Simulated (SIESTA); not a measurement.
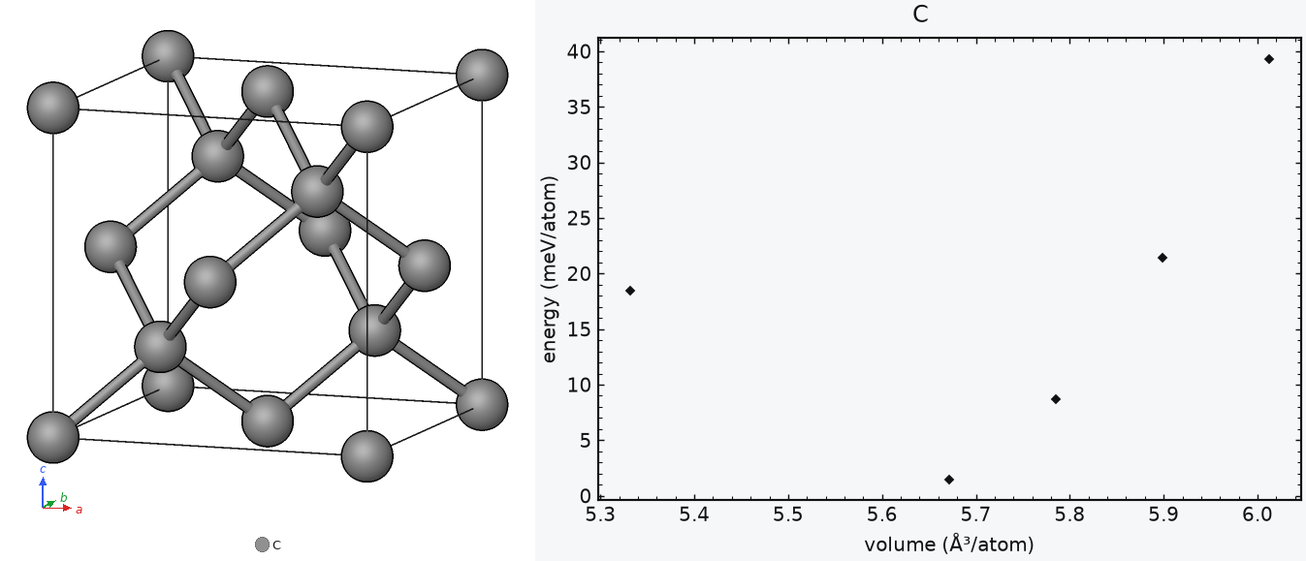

The plot gives the computed energy against volume for C, space group Fd-3m (No. 227). The conventional cell is drawn beside the plot.

The given structure:
```xyz
2
Lattice="0.0000 1.7834 1.7834 1.7834 0.0000 1.7834 1.7834 1.7834 0.0000" Properties=species:S:1:pos:R:3 pbc="T T T"
C     2.6751    2.6751    2.6751
C     1.7834    1.7834    1.7834
```

Method: DFT in numerical atomic orbitals with pseudopotentials, no spin polarisation; energies at scaled volumes of the given cell, shape and fractions fixed, counted from the fit's minimum, third-order Birch-Murnaghan fit (SIESTA 5.4.2). Level: RPBE with D3(BJ).

```
         setting                                                                     value
          k mesh                                                                  13×13×13
     occupations                                                               Fermi–Dirac
  smearing width                                                                   0.05 eV
      potentials  PseudoDojo 0.4 standard, converted to PSML, two zetas on semicore shells
program settings                                             basis DZP, mesh cutoff 500 Ry
```

The points at volume 5.4450 Å³/atom and 5.5584 Å³/atom are left out of the plot. What values does the calculation give there?

```
volume (Å³/atom)  energy (meV/atom)
          5.4450               5.81
          5.5584               0.29
```

The RPBE+D3(BJ) equation of state behind this (2 atoms in its input) took 6 min (wall time) on one thread of Intel Xeon Platinum 8259CL (Skylake/Cascade Lake). The host was shared, so the time is rough.
